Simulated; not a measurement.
# Ag: normal modes and further scans, part 2 of 2

Aim: for Ag, get the zone-centre phonons and trace the energy along mode 4.

DFT PBE, scalar-relativistic, plane waves, PAW. Earlier steps stand in the parts before.

## (13) Changed: mp_grid.shift [0.5, 0.5, 0.5], pseudopotentials.kind paw, pseudopotentials.source jth

File input.yaml:

```yaml
crystal:
  lattice:
    - [0.0, -2.0431, -2.0431]
    - [0.0, 2.0431, -2.0431]
    - [4.0862, 0.0, 0.0]
  atoms:
    - { symbol: Ag, position: [0.5256962459, 0.4743037541, 0.5] }
    - { symbol: Ag, position: [-0.0256962459, 0.0256962459, 0.0] }
basis:
  ecutwfc: 420
kpoints:
  mp_grid: { grid: [16, 16, 12], shift: [0.5, 0.5, 0.5] }
hamiltonian:
  xc: pbe
  pseudopotentials: { kind: paw, source: jth }
scf:
  occupations: { method: gaussian, width: 0.15 }
output:
  forces: true
  eigenvalues: true
  stress: true
```

Started as:

```bash
> dft run input.yaml --threads 2 --pin off --max-ram 5120MiB --backend cpu --events-out ev --progress --plain --runs-dir out
```

Output, shortened:

```text
Warning: basis.ecutwfc = 420 eV is below the records' recommended 1380 eV, and the density's cutoff is lower with it unless basis.ecutrho_ratio is high enough to keep the records' density cutoff: compare with a run at a higher cutoff
Warning: <dir> the checks of this Ag dataset prove no rule for summing its radial tables, as where they were carried onto another mesh than they were made on, and Gregory's rule is taken, under which a leading mesh point left out moves its sums only by what lay on the interval it spanned. [...]
Warning: RAYON_NUM_THREADS=2 ignored (pool sized by the plan → 2); use --threads N
[...]
Pseudopotentials: kind: paw
[...]
SCF converged after 6 iterations
Free energy (F): -9669.483848 eV
[...]
E sigma→0 (E₀):  -9669.481028 eV
Entropy (-TS):   -0.005640 eV (-2.820 meV/atom)
Fermi energy:    13.481382 eV
[...]
--- Forces (eV/Å), atoms counted from 1 ---
  atom   1  Ag     0.00000000     0.59126694     0.00000000
  atom   2  Ag     0.00000000    -0.59126694     0.00000000
[...]
--- Stress (GPa, compression-positive) ---
        7.459775       0.000000       0.000000
        0.000000       5.826615       0.000000
        0.000000       0.000000       4.379309
  P = ⅓ Tr σ = 5.8886 GPa (58.886 kbar)
--- Band table (eV; the first three rows and the last of 432) ---
  k-point 0: bands = ["5.6987", "6.9943", "7.1531", "8.5258", "8.5682", "8.6867", "9.5479", "9.6949", "10.3358", "10.4606", "10.6571", "15.0205", "20.3039", "24.2203", "24.2313"]
[...]
```

Wall time 5.9 s (2 threads of Intel Xeon Platinum 8488C (Sapphire Rapids), shared host); peak memory 0.49 GiB.

| run | ending | energy change | pressure (GPa) | gap (eV) | force (eV/Å) | cycles | time |
| --- | --- | --- | --- | --- | --- | --- | --- |
| step 12 | converged | - | 5.8 | 0.00 | 0.60 | 6 | 9 s |
| variant | converged | not comparable | 5.9 | 0.00 | 0.59 | 6 | 5.9 s |

A change of potentials puts the total energy on another scale; pressure, gap, moments and forces, where computed, barely move. The cutoff is far under what these potentials recommend, so these values carry a basis error that can be large. Cost: 5.9 s against 9 s.

## (14) At x = 0.075 Å

File input.yaml:

```yaml
crystal:
  lattice:
    - [0.0, -2.0431, -2.0431]
    - [0.0, 2.0431, -2.0431]
    - [4.0862, 0.0, 0.0]
  atoms:
    - { symbol: Ag, position: [0.5183544614, 0.4816455386, 0.5] }
    - { symbol: Ag, position: [-0.0183544614, 0.0183544614, 0.0] }
basis:
  ecutwfc: 420
kpoints:
  mp_grid: { grid: [16, 16, 12] }
hamiltonian:
  xc: pbe
scf:
  occupations: { method: gaussian, width: 0.15 }
output:
  forces: true
  stress: true
  eigenvalues: true
```

Started as:

```bash
> dft run input.yaml --threads 2 --pin off --max-ram 5120MiB --backend cpu --events-out ev --progress --plain --runs-dir out
```

Output, shortened:

```text
[...]
SCF converged after 6 iterations
Free energy (F): -15181.058772 eV
[...]
E sigma→0 (E₀):  -15181.056014 eV
Entropy (-TS):   -0.005515 eV (-2.757 meV/atom)
Fermi energy:    17.390012 eV
[...]
--- Forces (eV/Å), atoms counted from 1 ---
  atom   1  Ag     0.00000000     0.41857348     0.00000000
  atom   2  Ag     0.00000000    -0.41857348     0.00000000
[...]
--- Stress (GPa, compression-positive) ---
        5.593515       0.000000       0.000000
        0.000000       5.399337       0.000000
        0.000000       0.000000       4.648441
  P = ⅓ Tr σ = 5.2138 GPa (52.138 kbar)
--- Band table (eV; the first three rows and the last of 511) ---
  k-point 0: bands = ["-74.6112", "-74.5869", "-38.1644", "-38.0672", "-38.0616", "-38.0015", "-38.0002", "-38.0001", "9.5793", "10.9237", "11.0799", "12.5375", "12.5473", "12.6021", "13.5717", "13.6393", "14.3558", "14.5661", "14.6307", "18.9570", "24.0995", "28.0747", "28.0778"]
[...]
```

Run time: 8.2 s. Hardware: 2 threads of Intel Xeon Platinum 8488C (Sapphire Rapids), shared host; peak memory 0.6 GiB.

## (15) Variant: eigensolver.kind davidson

Changes to input.yaml since step 14:

```diff
@@ -16,5 +16,6 @@
   occupations: { method: gaussian, width: 0.15 }
+  eigensolver: { kind: davidson }
 output:
   forces: true
+  eigenvalues: true
   stress: true
-  eigenvalues: true
```

Started as:

```bash
> dft run input.yaml --threads 2 --pin off --max-ram 5120MiB --backend cpu --events-out ev --progress --plain --runs-dir out
```

Output, shortened:

```text
Warning: RAYON_NUM_THREADS=2 ignored (pool sized by the plan → 2); use --threads N
[...]
Pseudopotentials: kind: paw
Pseudopotential: Ag, paw, valence charge 19, recommended cutoff 420 eV (normal), Ag.paw
Functional definition: PBE
[...]
Crystal: 2 atoms, lattice volume = 34.114 Å³
Basis set: ecut = 420 eV, 673 PW (Γ), exchange–correlation on 40×40×60 points (8 copies of the dense FFT grid, shifted against one another)
[...]
Entropy (-TS):   -0.005515 eV (-2.757 meV/atom)
Fermi energy:    17.390009 eV
[...]
--- Forces (eV/Å), atoms counted from 1 ---
  atom   1  Ag     0.00000000     0.41856503     0.00000000
  atom   2  Ag     0.00000000    -0.41856503     0.00000000
[...]
--- Stress (GPa, compression-positive) ---
        5.593500       0.000000       0.000000
        0.000000       5.399311       0.000000
        0.000000       0.000000       4.648405
  P = ⅓ Tr σ = 5.2137 GPa (52.137 kbar)
--- Band table (eV; the first three rows and the last of 511) ---
[... band rows left out ...]
[...]
```

Wall time 13 s (2 threads of Intel Xeon Platinum 8488C (Sapphire Rapids), shared host); peak memory 0.53 GiB.

| run | ending | energy change | pressure (GPa) | gap (eV) | force (eV/Å) | cycles | time |
| --- | --- | --- | --- | --- | --- | --- | --- |
| step 14 | converged | 0 | 5.2 | 0.00 | 0.42 | 6 | 8.2 s |
| variant | converged | 0.0 meV/atom | 5.2 | 0.00 | 0.42 | 6 | 13 s |

Energy and cycle count are those of the reference, so the change (solver) left the result and the number of cycles as they were. Cost: 13 s against 8.2 s.

## (16) Point x = 0.045 Å

File input.yaml:

```yaml
crystal:
  lattice:
    - [0.0, -2.0431, -2.0431]
    - [0.0, 2.0431, -2.0431]
    - [4.0862, 0.0, 0.0]
  atoms:
    - { symbol: Ag, position: [0.5110126768, 0.4889873232, 0.5] }
    - { symbol: Ag, position: [-0.0110126768, 0.0110126768, 0.0] }
basis:
  ecutwfc: 420
kpoints:
  mp_grid: { grid: [16, 16, 12] }
hamiltonian:
  xc: pbe
scf:
  occupations: { method: gaussian, width: 0.15 }
output:
  forces: true
  stress: true
  eigenvalues: true
  write_density: true
  write_potential: true
  elf: true
  volumetric_format: npy
```

Started as:

```bash
> dft run input.yaml --threads 2 --pin off --max-ram 5120MiB --backend cpu --events-out ev --progress --plain --runs-dir out
```

Output, shortened:

```text
[...]
SCF converged after 6 iterations
Free energy (F): -15181.078731 eV
[...]
E sigma→0 (E₀):  -15181.076028 eV
Entropy (-TS):   -0.005407 eV (-2.703 meV/atom)
Fermi energy:    17.388325 eV
[...]
--- Forces (eV/Å), atoms counted from 1 ---
  atom   1  Ag     0.00000000     0.24784757     0.00000000
  atom   2  Ag     0.00000000    -0.24784757     0.00000000
[...]
--- Stress (GPa, compression-positive) ---
        4.821969       0.000000       0.000000
        0.000000       5.001652       0.000000
        0.000000       0.000000       4.730142
  P = ⅓ Tr σ = 4.8513 GPa (48.513 kbar)
--- Band table (eV; the first three rows and the last of 511) ---
  k-point 0: bands = ["-74.6088", "-74.5854", "-38.1584", "-38.0635", "-38.0615", "-37.9996", "-37.9995", "-37.9990", "9.5784", "10.9255", "11.0736", "12.5592", "12.5636", "12.5826", "13.5962", "13.6208", "14.3689", "14.5985", "14.6220", "18.9534", "24.0985", "28.0298", "28.0308"]
[...]
```

Wall time 10 s (2 threads of Intel Xeon Platinum 8488C (Sapphire Rapids), shared host); peak memory 0.61 GiB.

The maps below are laid out on this run's own conventional cell (a, b, c = 4.086, 4.086, 4.086 Å).

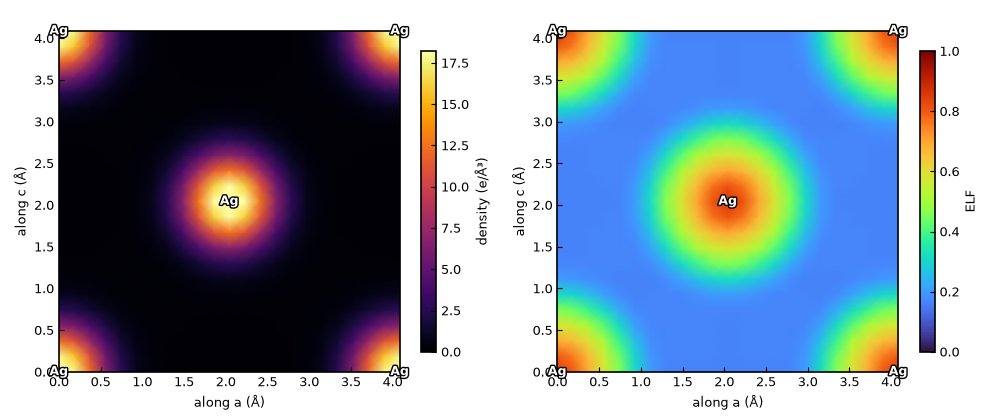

Density (left) and ELF (right) in a lattice plane of the grid's cell (edges 4.09 and 4.09 Å, at 0.011 of the third edge), which holds Ag. Only atoms in the plane are labelled; the density scale stops at 18.22 e/Å³. Both are smooth fields of the valence electrons: close to the nuclei they are not physical.

## (17) Changing settings: occupations.method methfessel_paxton, occupations.width 0.005

Changes to input.yaml since step 16:

```diff
@@ -15,10 +15,6 @@
 scf:
-  occupations: { method: gaussian, width: 0.15 }
+  occupations: { method: methfessel_paxton, width: 0.005 }
 output:
   forces: true
+  eigenvalues: true
   stress: true
-  eigenvalues: true
-  write_density: true
-  write_potential: true
-  elf: true
-  volumetric_format: npy
```

Started as:

```bash
> dft run input.yaml --threads 2 --pin off --max-ram 5120MiB --backend cpu --events-out ev --progress --plain --runs-dir out
```

Output, shortened:

```text
Warning: RAYON_NUM_THREADS=2 ignored (pool sized by the plan → 2); use --threads N
[...]
Pseudopotentials: kind: paw
Pseudopotential: Ag, paw, valence charge 19, recommended cutoff 420 eV (normal), Ag.paw
Functional definition: PBE
[...]
Crystal: 2 atoms, lattice volume = 34.114 Å³
Basis set: ecut = 420 eV, 673 PW (Γ), exchange–correlation on 40×40×60 points (8 copies of the dense FFT grid, shifted against one another)
[...]
Entropy (-TS):   0.000000 eV (0.000 meV/atom)
Fermi energy:    17.432730 eV
[...]
--- Forces (eV/Å), atoms counted from 1 ---
  atom   1  Ag     0.00000000     0.24993437     0.00000000
  atom   2  Ag     0.00000000    -0.24993437     0.00000000
[...]
--- Stress (GPa, compression-positive) ---
        4.740063       0.000000       0.000000
        0.000000       5.023905       0.000000
        0.000000       0.000000       4.705266
  P = ⅓ Tr σ = 4.8231 GPa (48.231 kbar)
--- Band table (eV; the first three rows and the last of 511) ---
[... band rows left out ...]
[...]
```

It took 5.8 s on 2 threads of Intel Xeon Platinum 8488C (Sapphire Rapids), shared host; peak memory 0.6 GiB.

| run | ending | energy change | pressure (GPa) | gap (eV) | force (eV/Å) | cycles | time |
| --- | --- | --- | --- | --- | --- | --- | --- |
| step 16 | converged | 0 | 4.9 | 0.00 | 0.25 | 6 | 10 s |
| variant | converged | -0.2 meV/atom (σ→0) | 4.8 | 0.00 | 0.25 | 4 | 5.8 s |

Changing the smearing leaves the energy as it was (-0.2 meV/atom).

## (18) Point x = 0.015 Å

File input.yaml:

```yaml
crystal:
  lattice:
    - [0.0, -2.0431, -2.0431]
    - [0.0, 2.0431, -2.0431]
    - [4.0862, 0.0, 0.0]
  atoms:
    - { symbol: Ag, position: [0.5036708923, 0.4963291077, 0.5] }
    - { symbol: Ag, position: [-0.0036708923, 0.0036708923, 0.0] }
basis:
  ecutwfc: 420
kpoints:
  mp_grid: { grid: [16, 16, 12] }
hamiltonian:
  xc: pbe
scf:
  occupations: { method: gaussian, width: 0.15 }
output:
  forces: true
  stress: true
  eigenvalues: true
```

Started as:

```bash
> dft run input.yaml --threads 2 --pin off --max-ram 5120MiB --backend cpu --events-out ev --progress --plain --runs-dir out
```

Output, shortened:

```text
Warning: RAYON_NUM_THREADS=2 ignored (pool sized by the plan → 2); use --threads N
[...]
Pseudopotentials: kind: paw
Pseudopotential: Ag, paw, valence charge 19, recommended cutoff 420 eV (normal), Ag.paw
Functional definition: PBE
[...]
Crystal: 2 atoms, lattice volume = 34.114 Å³
Basis set: ecut = 420 eV, 673 PW (Γ), exchange–correlation on 40×40×60 points (8 copies of the dense FFT grid, shifted against one another)
[...]
Entropy (-TS):   -0.005349 eV (-2.674 meV/atom)
Fermi energy:    17.387456 eV
[...]
--- Forces (eV/Å), atoms counted from 1 ---
  atom   1  Ag     0.00000000     0.08205703     0.00000000
  atom   2  Ag     0.00000000    -0.08205703     0.00000000
[...]
--- Stress (GPa, compression-positive) ---
        4.440446       0.000000       0.000000
        0.000000       4.801003       0.000000
        0.000000       0.000000       4.770769
  P = ⅓ Tr σ = 4.6707 GPa (46.707 kbar)
--- Band table (eV; the first three rows and the last of 511) ---
[... band rows left out ...]
[...]
```

Run time: 6.2 s. Hardware: 2 threads of Intel Xeon Platinum 8488C (Sapphire Rapids), shared host; peak memory 0.6 GiB.

## (19) All points together

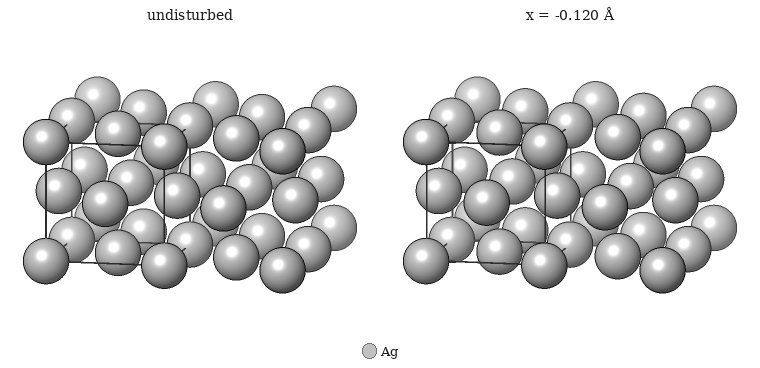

The undisturbed cell and the costliest point of the scan, at one scale, with neighbouring cells.

The scan, with free energies counted from the undisturbed cell:

| x (Å) | ΔE (meV/cell) | force along the mode (eV/Å) | pressure (GPa) |
| --- | --- | --- | --- |
| -0.120 | 80.8 | 1.382 | 6.1 |
| -0.060 | 19.8 | 0.665 | 5.0 |
| 0.000 | 0.0 | 0.000 | 4.6 |
| 0.015 | 1.2 | -0.164 | 4.7 |
| 0.030 | 4.9 | -0.329 | 4.7 |
| 0.045 | 11.1 | -0.496 | 4.9 |
| 0.075 | 31.1 | -0.837 | 5.2 |
| 0.090 | 44.9 | -1.014 | 5.5 |
| 0.105 | 61.5 | -1.195 | 5.8 |

Not run, since symmetry makes them alike: 0.120 repeats -0.120, -0.090 repeats 0.090, 0.060 repeats -0.060, -0.030 repeats 0.030. Energy, pressure and gap are the same there.

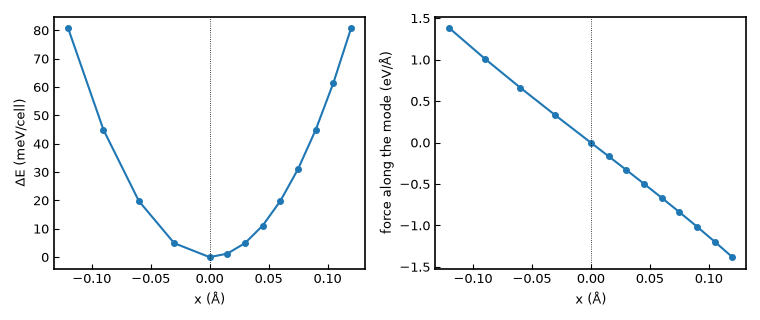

ΔE and force along the mode along the scan; points alike by symmetry are filled in.

## (20) Results

This closing draws on all 2 parts.

| quantity | value |
| --- | --- |
| modes | 6 from 0 to 175 cm⁻¹ |
| harmonic wavenumber of the mode (freezing in a mode) | 117 cm⁻¹ |
| the same from the force at an amplitude of 0.015 Å (freezing in a mode) | 117 cm⁻¹ |
| step 3, run with xc_grid 1, dispersion d3bjatm, chi_scale 0.3 (against step 2) | -526.9 meV/atom; the pressure goes from 4.6 to 0.1 GPa |
| step 9, run with n_extra_bands 8 (against step 8) | 0.0 meV/atom |
| step 11, run with ecutrho_ratio 12, dispersion d3bj (against step 10) | -588.9 meV/atom; the pressure goes from 4.7 to -1.0 GPa |
| step 13, run with mp_grid.shift [0.5, 0.5, 0.5], pseudopotentials.kind paw, pseudopotentials.source jth (against step 12) | converged |
| step 15, run with eigensolver.kind davidson (against step 14) | 0.0 meV/atom |
| step 17, run with occupations.method methfessel_paxton, occupations.width 0.005 (against step 16) | -0.2 meV/atom |

What this shows: Normal modes: no mode of this cell is imaginary beyond 10 cm⁻¹; other wave vectors were not probed. Freezing in a mode: the force at the smallest amplitude gives 117 cm⁻¹ against 117 cm⁻¹ from the phonon run, so the curve is close to a parabola there. No sampled point lies below the undisturbed cell.
